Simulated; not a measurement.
# CH₉GeNSi: one molecule under many settings, part 2 of 2

Gaussian basis; the settings change from run to run. Earlier steps stand in the parts before.

### 6 wB97X/def2-TZVP

File in.yaml:

```yaml
crystal:
  periodic: [false, false, false]
  atoms:
    - {symbol: C, position_ang: [-0.163423, 1.854785, -0.807884]}
    - {symbol: Ge, position_ang: [-0.990200, 0.620776, 0.450504]}
    - {symbol: N, position_ang: [-0.456228, -1.105715, 0.074696]}
    - {symbol: Si, position_ang: [1.115343, -1.755458, 0.291146]}
    - {symbol: H, position_ang: [-0.461759, 1.603898, -1.826452]}
    - {symbol: H, position_ang: [-0.463553, 2.881716, -0.592066]}
    - {symbol: H, position_ang: [0.923024, 1.786961, -0.734081]}
    - {symbol: H, position_ang: [-0.582489, 0.985611, 1.894015]}
    - {symbol: H, position_ang: [-2.525858, 0.622879, 0.326605]}
    - {symbol: H, position_ang: [-1.212106, -1.739629, -0.133001]}
    - {symbol: H, position_ang: [1.579421, -2.511373, -0.906355]}
    - {symbol: H, position_ang: [2.025896, -0.600394, 0.520568]}
    - {symbol: H, position_ang: [1.232431, -2.678953, 1.457205]}
basis:
  gaussian: {orbitals: def2-TZVP}
hamiltonian: {xc: {name: wB97X}}
output: {forces: true}
```

Launch:

```
$ dft run in.yaml --threads 4 --pin off --events-out ev --progress --plain --max-ram 10444MiB
```

The log of the run (excerpt; [...] marks lines left out):

```text
Functional definition: wB97X
  name "wB97X"
  cite "Chai & Head-Gordon, J. Chem. Phys. 128, 084106 (2008) doi:10.1063/1.2834918"
  cite "Becke, J. Chem. Phys. 107, 8554 (1997) doi:10.1063/1.475007"
[...]
  # The coefficients of nought are those of the uniform gas.
[...]
      + exact_x_lr(omega)
[...]
      + integral(e_c_pw_opposite_spin*poly(b97_u_opposite, 1, cos1, cos2, cos3, cos4))
1372 factors; their error is unknown
369 factors; integrals over basis functions are off by at most 1.0e-5 eV
[...]
mean field -67072.35980805 eV, -2464.8637596676 hartree, gradient 2.5e-5 eV, S^2 0.000000; 0 other end points of the search recorded, 0 dependent functions left out
[...]
reference -67072.35976662 eV, -2464.8637581449 hartree; 34, 34 occupied and 167, 167 virtual orbitals, 1372 factors
Total energy: -67072.35976662 eV, -2464.8637581449 hartree
[...]
Atom 3 at     1.115343    -1.755458     0.291146 Å, force     0.072806    -0.059133    -0.002829 eV/Å
Atom 4 at    -0.461759     1.603898    -1.826452 Å, force     0.014619     0.017699     0.019283 eV/Å
Atom 5 at    -0.463553     2.881716    -0.592066 Å, force     0.018529    -0.021177    -0.019596 eV/Å
Atom 6 at     0.923024     1.786961    -0.734081 Å, force    -0.015633     0.009841    -0.010609 eV/Å
Atom 7 at    -0.582489     0.985611     1.894015 Å, force    -0.008844    -0.009307    -0.037032 eV/Å
Atom 8 at    -2.525858     0.622879     0.326605 Å, force     0.040685     0.005854     0.004508 eV/Å
Atom 9 at    -1.212106    -1.739629    -0.133001 Å, force     0.044631     0.024771     0.004988 eV/Å
Atom 10 at     1.579421    -2.511373    -0.906355 Å, force    -0.023453     0.040348     0.066559 eV/Å
Atom 11 at     2.025896    -0.600394     0.520568 Å, force    -0.035489    -0.038776    -0.008696 eV/Å
Atom 12 at     1.232431    -2.678953     1.457205 Å, force    -0.010468     0.050906    -0.064715 eV/Å
Dipole moment:    -0.193582     0.092540    -0.102791 e Å
```

It took 4.1 s on 4 threads of Intel Xeon 6975P-C, shared host; peak memory 0.76 GiB.

Largest force 0.094 eV/Å, dipole 1.14 D.

### 7 rPW86-PBE/aug-cc-pVDZ

This run has unrestricted orbitals, D3(BJ) dispersion.

Edit in.yaml of step 6 so:

```diff
@@ -17,4 +17,5 @@
 basis:
-  gaussian: {orbitals: def2-TZVP}
-hamiltonian: {xc: {name: wB97X}}
+  gaussian: {orbitals: aug-cc-pVDZ}
+magnetization: {spin_polarized: true, initial_magnetization: 0}
+hamiltonian: {xc: {name: rPW86-PBE}, dispersion: d3bj}
 output: {forces: true}
```

The command is unchanged.

The log of the run (excerpt; [...] marks lines left out):

```text
Functional definition: rPW86-PBE
  name "rPW86-PBE"
  cite "Murray, Lee & Langreth, J. Chem. Theory Comput. 5, 2754 (2009) doi:10.1021/ct900365q"
  cite "Perdew, Burke & Ernzerhof, Phys. Rev. Lett. 77, 3865 (1996) doi:10.1103/PhysRevLett.77.3865"
  parent pbe
[...]
1830 factors; their error is unknown
[...]
mean field -67105.58607386 eV, -2466.0848024145 hartree, gradient 2.4e-5 eV, S^2 0.000000; 0 other end points of the search recorded, 0 dependent functions left out
[...]
reference -67105.58632003 eV, -2466.0848114610 hartree; 34, 34 occupied and 156, 156 virtual orbitals, 1830 factors
Total energy: -67105.86885355 eV, -2466.0951943765 hartree
Atom 0 at    -0.163423     1.854785    -0.807884 Å, force     0.031371     0.068437    -0.048852 eV/Å
Atom 1 at    -0.990200     0.620776     0.450504 Å, force    -0.321261     0.494447     0.273264 eV/Å
[...]
Atom 3 at     1.115343    -1.755458     0.291146 Å, force     0.955230    -0.418665     0.125593 eV/Å
Atom 4 at    -0.461759     1.603898    -1.826452 Å, force    -0.098073    -0.083205    -0.362343 eV/Å
Atom 5 at    -0.463553     2.881716    -0.592066 Å, force    -0.095608     0.361283     0.068985 eV/Å
Atom 6 at     0.923024     1.786961    -0.734081 Å, force     0.384322    -0.019747     0.019281 eV/Å
Atom 7 at    -0.582489     0.985611     1.894015 Å, force     0.074259     0.057342     0.245237 eV/Å
Atom 8 at    -2.525858     0.622879     0.326605 Å, force    -0.245375    -0.008561    -0.017495 eV/Å
Atom 9 at    -1.212106    -1.739629    -0.133001 Å, force    -0.354412    -0.304840    -0.096018 eV/Å
Atom 10 at     1.579421    -2.511373    -0.906355 Å, force     0.087552    -0.145248    -0.251975 eV/Å
Atom 11 at     2.025896    -0.600394     0.520568 Å, force     0.169377     0.230827     0.043311 eV/Å
Atom 12 at     1.232431    -2.678953     1.457205 Å, force     0.021949    -0.189904     0.252825 eV/Å
Dipole moment:    -0.167908     0.100054    -0.105773 e Å
```

Run time: 8 s. Hardware: 4 threads of Intel Xeon 6975P-C, shared host; peak memory 0.53 GiB.

Largest force 1.050 eV/Å, dipole 1.07 D, ⟨S²⟩ 0.000.

### 8 revPBE0/6-31G*

This run has atoms shaken by 0.03 Å, a grid of angular degree 11, D3(BJ) dispersion.

File in.yaml:

```yaml
crystal:
  periodic: [false, false, false]
  atoms:
    - {symbol: C, position_ang: [-0.168838, 1.864581, -0.784797]}
    - {symbol: Ge, position_ang: [-0.914354, 0.630936, 0.412141]}
    - {symbol: N, position_ang: [-0.471204, -1.124677, 0.032461]}
    - {symbol: Si, position_ang: [1.152305, -1.709697, 0.273972]}
    - {symbol: H, position_ang: [-0.486643, 1.597097, -1.853868]}
    - {symbol: H, position_ang: [-0.471287, 2.912006, -0.585938]}
    - {symbol: H, position_ang: [0.971127, 1.801184, -0.679445]}
    - {symbol: H, position_ang: [-0.553778, 1.000329, 1.934415]}
    - {symbol: H, position_ang: [-2.531570, 0.628785, 0.277438]}
    - {symbol: H, position_ang: [-1.201474, -1.804932, -0.143192]}
    - {symbol: H, position_ang: [1.599872, -2.432096, -0.888807]}
    - {symbol: H, position_ang: [2.100357, -0.630976, 0.521411]}
    - {symbol: H, position_ang: [1.247308, -2.692042, 1.446339]}
basis:
  gaussian: {orbitals: "6-31G*", final_grid: {core_spheres: 5, valence_spheres: 4, degree: 11}}
hamiltonian: {xc: {name: revPBE0}, dispersion: d3bj}
output: {forces: true}
```

Launched as before.

The log of the run (excerpt; [...] marks lines left out):

```text
Functional definition: revPBE0
  name "revPBE0"
  cite "Zhang & Yang, Phys. Rev. Lett. 80, 890 (1998) doi:10.1103/PhysRevLett.80.890"
  cite "Adamo & Barone, J. Chem. Phys. 110, 6158 (1999) doi:10.1063/1.478522"
  cite "Perdew, Burke & Ernzerhof, Phys. Rev. Lett. 77, 3865 (1996) doi:10.1103/PhysRevLett.77.3865"
[...]
1041 factors; integrals over basis functions are off by at most 1.0e-3 eV
[...]
mean field -67055.16336432 eV, -2464.2318020167 hartree, gradient 4.0e-5 eV, S^2 0.000000; 0 other end points of the search recorded, 0 dependent functions left out
[...]
reference -67055.16339616 eV, -2464.2318031865 hartree; 34, 34 occupied and 68, 68 virtual orbitals, 1041 factors
Total energy: -67055.75084052 eV, -2464.2533913687 hartree
Atom 0 at    -0.168838     1.864581    -0.784797 Å, force     1.707464     0.833633    -2.072388 eV/Å
[...]
Atom 3 at     1.152305    -1.709697     0.273972 Å, force    -0.989417    -0.909289     1.014890 eV/Å
Atom 4 at    -0.486643     1.597097    -1.853868 Å, force     0.610994     0.408318     1.394614 eV/Å
Atom 5 at    -0.471287     2.912006    -0.585938 Å, force     0.038371    -0.630400     0.074550 eV/Å
Atom 6 at     0.971127     1.801184    -0.679445 Å, force    -1.481454     0.180586    -0.431849 eV/Å
Atom 7 at    -0.553778     1.000329     1.934415 Å, force    -0.076007    -0.243505    -0.806000 eV/Å
Atom 8 at    -2.531570     0.628785     0.277438 Å, force     0.985852     0.061981     0.141446 eV/Å
Atom 9 at    -1.201474    -1.804932    -0.143192 Å, force    -0.019859     0.256324     0.039921 eV/Å
Atom 10 at     1.599872    -2.432096    -0.888807 Å, force     0.415403    -0.563928    -0.854234 eV/Å
Atom 11 at     2.100357    -0.630976     0.521411 Å, force     0.160983     0.664634     0.094806 eV/Å
Atom 12 at     1.247308    -2.692042     1.446339 Å, force     0.018320     0.386839    -0.386667 eV/Å
Dipole moment:    -0.061873     0.135901    -0.156080 e Å
```

It took 0.8 s on 4 threads of Intel Xeon 6975P-C, shared host.

Largest force 2.899 eV/Å, dipole 1.04 D.

### 9 PBE/def2-mTZVP

File in.yaml:

```yaml
crystal:
  periodic: [false, false, false]
  atoms:
    - {symbol: C, position_ang: [-0.163423, 1.854785, -0.807884]}
    - {symbol: Ge, position_ang: [-0.990200, 0.620776, 0.450504]}
    - {symbol: N, position_ang: [-0.456228, -1.105715, 0.074696]}
    - {symbol: Si, position_ang: [1.115343, -1.755458, 0.291146]}
    - {symbol: H, position_ang: [-0.461759, 1.603898, -1.826452]}
    - {symbol: H, position_ang: [-0.463553, 2.881716, -0.592066]}
    - {symbol: H, position_ang: [0.923024, 1.786961, -0.734081]}
    - {symbol: H, position_ang: [-0.582489, 0.985611, 1.894015]}
    - {symbol: H, position_ang: [-2.525858, 0.622879, 0.326605]}
    - {symbol: H, position_ang: [-1.212106, -1.739629, -0.133001]}
    - {symbol: H, position_ang: [1.579421, -2.511373, -0.906355]}
    - {symbol: H, position_ang: [2.025896, -0.600394, 0.520568]}
    - {symbol: H, position_ang: [1.232431, -2.678953, 1.457205]}
basis:
  gaussian: {orbitals: def2-mTZVP}
hamiltonian: {xc: {name: PBE}}
```

Same command.

The log of the run:

```text
Functional definition: PBE
  name "PBE"
  cite "Perdew, Burke & Ernzerhof, Phys. Rev. Lett. 77, 3865 (1996) doi:10.1103/PhysRevLett.77.3865"
  parent pbe
  parameter kappa = 0.804
  parameter beta = 0.06672455060314922
  exchange = pbe_x(kappa = kappa, mu = beta*pi^2/3)
  correlation = pbe_c(beta = beta)
1275 factors; their error is unknown
mean field evaluation 1: about -67037.0642 eV, gradient 9.5e1 eV
mean field evaluation 2: about -66982.5036 eV, gradient 1.6e2 eV
mean field evaluation 4: about -67053.7217 eV, gradient 2.0e1 eV
mean field evaluation 8: about -67054.5657 eV, gradient 3.4e-1 eV
mean field evaluation 16: about -67054.5192 eV, gradient 2.2e-4 eV
mean field -67054.51921184 eV, -2464.2081298495 hartree, gradient 6.5e-5 eV, S^2 0.000000; 0 other end points of the search recorded, 0 dependent functions left out
reference -67054.51926105 eV, -2464.2081316581 hartree; 34, 34 occupied and 89, 89 virtual orbitals, 1275 factors
Total energy: -67054.51926105 eV, -2464.2081316581 hartree
```

It took 0.6 s on 4 threads of Intel Xeon 6975P-C, shared host.

### 10 wB97X/def2-TZVPD

Options: coordinates scaled by 1.12.

File in.yaml:

```yaml
crystal:
  periodic: [false, false, false]
  atoms:
    - {symbol: C, position_ang: [-0.183034, 2.077359, -0.904830]}
    - {symbol: Ge, position_ang: [-1.109024, 0.695269, 0.504565]}
    - {symbol: N, position_ang: [-0.510975, -1.238401, 0.083660]}
    - {symbol: Si, position_ang: [1.249184, -1.966113, 0.326083]}
    - {symbol: H, position_ang: [-0.517170, 1.796365, -2.045626]}
    - {symbol: H, position_ang: [-0.519180, 3.227522, -0.663114]}
    - {symbol: H, position_ang: [1.033787, 2.001396, -0.822170]}
    - {symbol: H, position_ang: [-0.652388, 1.103884, 2.121296]}
    - {symbol: H, position_ang: [-2.828961, 0.697624, 0.365797]}
    - {symbol: H, position_ang: [-1.357558, -1.948384, -0.148962]}
    - {symbol: H, position_ang: [1.768952, -2.812738, -1.015117]}
    - {symbol: H, position_ang: [2.269004, -0.672442, 0.583036]}
    - {symbol: H, position_ang: [1.380323, -3.000427, 1.632070]}
basis:
  gaussian: {orbitals: def2-TZVPD}
hamiltonian: {xc: {name: wB97X}}
```

Same command.

The log of the run (excerpt; [...] marks lines left out):

```text
Functional definition: wB97X
  name "wB97X"
  cite "Chai & Head-Gordon, J. Chem. Phys. 128, 084106 (2008) doi:10.1063/1.2834918"
  cite "Becke, J. Chem. Phys. 107, 8554 (1997) doi:10.1063/1.475007"
[...]
  # The coefficients of nought are those of the uniform gas.
[...]
      + exact_x_lr(omega)
[...]
      + integral(e_c_pw_opposite_spin*poly(b97_u_opposite, 1, cos1, cos2, cos3, cos4))
1510 factors; their error is unknown
549 factors; integrals over basis functions are off by at most 4.7e-6 eV
[...]
mean field -67068.89334093 eV, -2464.7363693504 hartree, gradient 4.9e-5 eV, S^2 0.000000; 0 other end points of the search recorded, 0 dependent functions left out
reference -67068.89329227 eV, -2464.7363675623 hartree; 34, 34 occupied and 218, 218 virtual orbitals, 1510 factors
Total energy: -67068.89329227 eV, -2464.7363675623 hartree
```

Run time: 5 s. Hardware: 4 threads of Intel Xeon 6975P-C, shared host; peak memory 0.81 GiB.

### 11 All runs side by side

```tsv
level	charge	multiplicity	geometry	functions	energy (eV)	time
rPW86-PBE/def2-mTZVP	0	3	relaxed	123	-67102.163	4.2 s
r2SCANh/def2-mTZVP	0	1	scaled	123	-67065.722	1.4 s
revPBE/def2-mTZVP	-1	2	relaxed	123	-67062.464	6.5 s
RPBE/def2-TZVPD	0	1	shaken, point charge	252	-67064.534	1.7 s
wB97X/def2-TZVP	0	1	relaxed	201	-67072.360	4.1 s
rPW86-PBE/aug-cc-pVDZ	0	1	relaxed	190	-67105.869	8 s
revPBE0/6-31G*	0	1	shaken	102	-67055.751	0.8 s
PBE/def2-mTZVP	0	1	relaxed	123	-67054.519	0.6 s
wB97X/def2-TZVPD	0	1	scaled	252	-67068.893	5 s
```

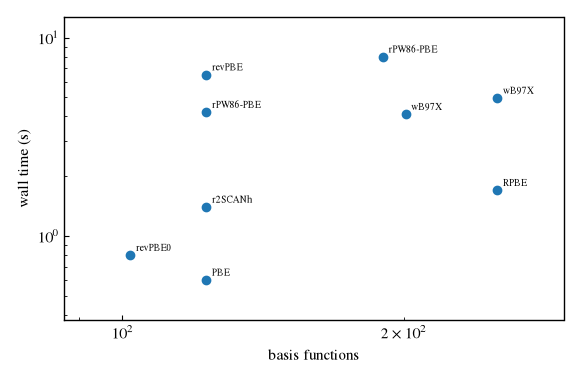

Wall time against the number of basis functions (shared host).

### 12 Results

The summary covers parts 1 to 2.

| quantity | value |
| --- | --- |
| runs | 9 |
| quickest | PBE/def2-mTZVP, 0.6 s |
| slowest | rPW86-PBE/aug-cc-pVDZ, 8 s |
| spread of total energies, same state and geometry | 51.3 eV |
| dipole, same state and geometry | 1.07 to 1.14 D |

Run time spans a factor of 13, from PBE/def2-mTZVP to rPW86-PBE/aug-cc-pVDZ. The jobs differ in tasks and options as well as level. The totals spread over 51 eV; they can't be compared across methods or bases. At the PBE0-D4/def2-TZVP geometry and in the same state, the sound runs without point charges leave forces up to 1.05 eV/Å (rPW86-PBE/aug-cc-pVDZ), against 2.9 eV/Å where the atoms were moved.
